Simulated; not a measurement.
# Al2O3 (R-3c): Na_Al, q = −2, part 2 of 2

How does the lattice of Al2O3 (R-3c) respond to Na_Al at charge −2, and which states lie at the filling edge? The model is a cell of 80 host atoms with 1 Al taken out and 1 Na put in.

Plane-wave PAW DFT, PBEsol; relaxation and single points of a defect supercell at fixed charge in a uniform background.

So far: Set-up; Geometry, PBEsol.

## 3. Single point on the relaxed structure

Level of this step: plane-wave PAW DFT, PBEsol; single point of a charged defect supercell on the structure relaxed with PBEsol; PAW set soft_1.

The relaxed structure is kept and the sampling changed to a 2×2×2 shifted mesh. This run also reports how far each state near the gap is spread.

The sampling is now a 2×2×2 shifted mesh.

File qm2.point/input.yaml:

```yaml
crystal:
  checkpoint: "../qm2.relax.run"
  host: checkpoint
total_charge: -2
basis:
  ecutwfc: 420
  xc_grid: 2
hamiltonian:
  xc: pbesol
  pseudopotentials: { kind: paw, paw: { folder: soft_1 }, xc_functional: pbe }
kpoints:
  mp_grid: { grid: [2, 2, 2], shift: [0.5, 0.5, 0.5] }
scf:
  occupations: { method: fermi_dirac, width: 0.01 }
  max_iter: 60
output:
  forces: true
  eigenvalues: true
  charged_corrections:
    epsilon: [3.29, 3.29, 3.26]
    static_epsilon: [9.66, 9.66, 11.75]
    defect_position: [0.426023, 0.426023, 0.426023]
  eigenstates: { localisation: true }
  populations: true
checkpoint:
  read: "../qm2.relax.run"
  write: "../qm2.point.run"
  compress: false
  write_wavefunctions: false
  write_every: 100000
```

Run with:

```bash
> dft run input.yaml --threads 4 --pin off --max-ram 7536MiB --backend cpu --events-out ev --progress --plain --runs-dir out
```

Numbers of over 12 decimals in the logs are rounded to 6 here.

Output:

```text
[...]
Warning: at least one further symmetry operation maps every atom of the structure, as the run holds it, onto an atom to within 3.80e-5 (fractional), and is not used: no operation is sought that the atoms, as the run holds them, miss by more than 2.00e-5, [...]
crystal.checkpoint: the structure is that of <dir>, a `relax` run, at its step 6: its result, under pbesol at a charge of -2 e; 80 atoms read, 0 with a starting moment; crystal.structure_sha256 for this input is
[...]
Crystal: 80 atoms, lattice volume = 684.717 Å³
Basis set: ecut = 420 eV, 13355 PW (Γ), exchange–correlation on 144×144×144 points (8 copies of the dense FFT grid, shifted against one another)
Bands: 276, of which v1, the nominal top of the filled ones, is band 196 counted from 1 (195 counted from 0)
Symmetry: 1 space group operations
[...]
k-points: 4 of 8 (time reversal used)
[...]
SCF iter   6: F=-44758.092426 eV  HF=-44758.092426 eV  |F-HF|=2.36e-9  |Δ(HF+E_count)|=   4.01e-8  Δρ=1.12e-6  dr2=6.82e-9  ethr=2.55e-11  ⟨swp⟩=4.0  Hψ=3037  notcnv=0
SCF 1 converged in 6 iterations: F = -44758.092426 eV  dr2 = 6.82e-9
[...]
SCF converged after 6 iterations
Free energy (F): -44758.092426 eV
[...]
Internal energy: -44758.092426 eV  (E = F + TS)
E sigma→0 (E₀):  -44758.092426 eV
Fermi energy:    10.879884 eV
[...]
--- Forces (eV/Å), atoms counted from 1 ---
  atom   1  Al     0.00138128    -0.00013293     0.01057317
  atom   2  Na     0.00011499     0.00030330     0.01175425
  [... 15 atoms left out ...]
  atom  18  O     -0.00442692     0.00965487     0.01375873
  [... 1 atom left out ...]
  atom  20  O     -0.00695704     0.00699842    -0.01717419
  [... 4 atoms left out ...]
  atom  25  O      0.00939856    -0.00041376     0.01242308
  atom  26  O      0.01155024     0.00341364    -0.01743774
  [... 20 atoms left out ...]
  atom  47  O     -0.00590406    -0.00932970     0.01535222
  [... 1 atom left out ...]
  atom  49  O     -0.00289723    -0.00964378    -0.01691872
  [... 3 atoms left out ...]
  atom  53  Al    -0.00132721     0.00179713     0.00498391
  [... 9 atoms left out ...]
  atom  63  Al    -0.00042859    -0.00257279     0.00521844
  [... 17 atoms left out ...]
  max |Σ_I F_I| component: 6.39e-6 eV/Å
[...]
F Makov-Payne    = n/a  (the rows are of the electrons' constant alone; dft place-levels tells what screens the charge)
[...]
--- Band table (eV) ---
[...]
[... further k-points left out ...]
--- Löwdin populations: 80 sites ---
  site symbol       q [e]
     0     Al      1.7949
     1     Na      8.1596
  [... 15 atoms left out ...]
    17      O      6.8440
  [... 1 atom left out ...]
    19      O      6.8730
  [... 4 atoms left out ...]
    24      O      6.8440
    25      O      6.8730
  [... 20 atoms left out ...]
    46      O      6.8440
  [... 1 atom left out ...]
    48      O      6.8730
  [... 3 atoms left out ...]
    52     Al      1.7781
  [... 9 atoms left out ...]
    62     Al      1.7781
  [... 17 atoms left out ...]
  spilling = 0.007941 (of n_electrons = 392.000000)
```

Elapsed: 53 s, on 4 threads of Arm Neoverse V2, shared host; peak memory 3.6 GiB.

Reading the cycles: dr2 is the Hartree energy of the density residual (eV), the measure of convergence; HF is the Harris–Foulkes estimate of the energy, which meets the free energy F at convergence.

Under PBEsol at a 2×2×2 shifted mesh the largest force component on this structure is 0.02 eV/Å.

From eigenstates.tsv, first k-point; energies on the run's zero. The participation number counts the atoms that a state is spread over, of 80; bands count from 0.

```
spin  band  energy (eV)  occupation  participation  largest share on  share
both   190        7.409        2.00           17.0               O20   0.12
both   191        7.642        2.00            8.3               O25   0.20
both   192        7.676        2.00            9.2               O25   0.19
both   193        7.692        2.00           12.8               O47   0.15
both   194        7.907        2.00            8.2               O49   0.25
both   195        7.908        2.00            8.1               O20   0.24
both   196       13.843        0.00           77.9               O36   0.02
both   197       15.313        0.00           77.6               O15   0.02
both   198       16.285        0.00           64.6              Al12   0.02
both   199       16.497        0.00           54.8               O50   0.04
both   200       16.531        0.00           71.7              Al31   0.02
```

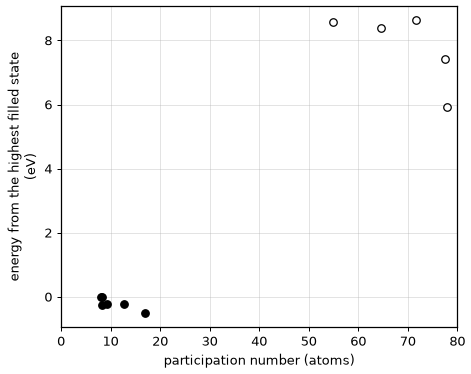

States next to the filling edge at the first k-point: energy against spread. Filled marks are occupied, open marks empty.

Under PBEsol at the first k-point of a 2×2×2 shifted mesh, the highest filled state is spread over 8 of 80 atoms, and the lowest empty one, 5.94 eV above it, is spread over 78 of 80 atoms.

Valence electrons by atom (Löwdin), nearest atoms first, with the excess over far atoms of the same element, which can also hold differences between inequivalent host sites (the log counts sites from 0):

```
atom  distance from the centre (Å)  electrons  excess
 Na2                          0.15      8.160       -
 O26                          2.08      6.873   0.091
 O49                          2.09      6.873   0.091
 O20                          2.09      6.873   0.091
 O47                          2.11      6.844   0.062
 O25                          2.11      6.844   0.062
 O18                          2.12      6.844   0.062
 Al1                          2.54      1.795   0.034
```

From the caveats of place-levels on the PBEsol run of this state at a 2×2×2 shifted mesh, each cut to its opening words:

- charge −2: it parts from the run at its places by a charge that spreads by about 2.4 Å along one vector (1.4 Å or more is wide), by its potential at epsilon [3.29, 3.29, [...]
- charge −2: its displacements don't fall off away from the defect: farther atoms stand 0.012 Å off the host's places

## 4. Summary of results

* charge: −2
* total moment: none, the run has no spin polarisation
* energy gained in the first finished relaxation of this state as set up: 6.46 eV, from the randomly displaced start
* largest displacement from the ideal sites: 0.23 Å
* neighbours of Na2: O 2.03, O 2.03, O 2.03, O 2.22, O 2.22, O 2.22 Å
* move of Na2 off its site: 0.15 Å
* highest filled state at the first k-point: spread over 8 of 80 atoms
* lowest empty state at the first k-point: 5.94 eV above it, spread over 78 of 80 atoms

**Reading.** At charge −2 the cell relaxes by 6.46 eV from its start (a figure that depends in part on that start) in its first finished relaxation; after the last one (PBEsol) atoms stand up to 0.23 Å from the ideal sites; at the first k-point the highest filled state is spread over 8 of 80 atoms and the lowest empty one lies 5.94 eV above it. place-levels (PBEsol) holds charge −2 at 0 μB, and puts (−1/−2) at 1.05 eV above the valence top, with a gap of 6.04 eV. The energy fell by 6.458 eV from the randomly displaced start; against the sites as typed, O26 ends farthest off, by 0.23 Å, once the mean shift is taken out. Against a neutral run at the same places, place-levels reads the difference in charge as wide (2.40 Å where it is widest against the cell, wide from 1.36 Å); the carrier so read can be that of either run. Keep in mind: PBEsol makes the gap too small and tends to spread out bound carriers.

[Logs are printed without paths, hosts, clocks, repeated set-up lines and the standing remarks that a program may print on its own settings, such as how far it seeks lower states.]

[Hosts, paths, dates, database ids (printed as entryN), source tags and the programs' standing remarks are cut or masked in the printed files.]

[A defect's name tells the site on which it was built; relaxed atoms can leave that site.]

[For some hosts the program warned that the k-mesh of the response run may be too coarse for force constants and the static dielectric constant; such warnings are not shown here.]
